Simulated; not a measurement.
Below: the site moment of Mn3InC, space group Pm-3m.

Computed with an electronic-structure code: PBE; plane-wave spin-polarised DFT, collinear, PAW, self-consistent single point; PAW set soft_1. Settings: cutoff 420 eV, 8×8×4 k-mesh, Fermi-Dirac occupations, smearing width 0.05 eV, search for lower states off, initial order antiferro q=(0,0,1/2) +-+--+, supercell matrix ([1, 0, 0], [0, 1, 0], [0, 0, 2]), start orbitals atoms, PAW set soft 1, starting moments 3.5 -3.5 3.5 -3.5 -3.5 3.5 0 0 0 0 μB. Functional: PBE. The state is antiferromagnetic and need not be the lowest. The cell is a computed entry of a database, at its computed volume; whether it is the phase that this substance takes at low temperature was not checked, so the results belong to this structure alone. The program's own search for lower states was off in the run that this rests on.

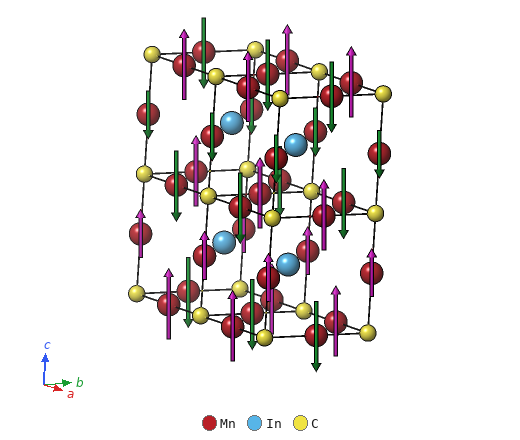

Site moment as arrows, the longest 2.11 μB. Up and down stand for the sign. Arrows give size and sign along the axis of quantisation, drawn up and down the page. The two directions have two colours. 2×1×1 cells are drawn. Some periodic images of atoms are drawn too.

Q: Read off the main features.

Opposed moments of equal size cancel, so the cell has no net moment. Symmetry leaves 4 kinds of site among the 10 atoms, and equivalent atoms carry values of equal size. Of the site moment by atom, the largest in size is 2.11 μB, on Mn1.

The run (SCF, PBE, spin-polarised, Mn3InC, 10 atoms, k-mesh 8×8×4, cutoff 420 eV) took 22 s on 4 threads of Arm Neoverse V1, shared host.

[Hosts, paths, dates, database ids (printed as entryN), source tags and the programs' standing remarks are cut or masked in the printed files.]

[Where a cell is said to come from a database of computed structures, the database is the Materials Project.]
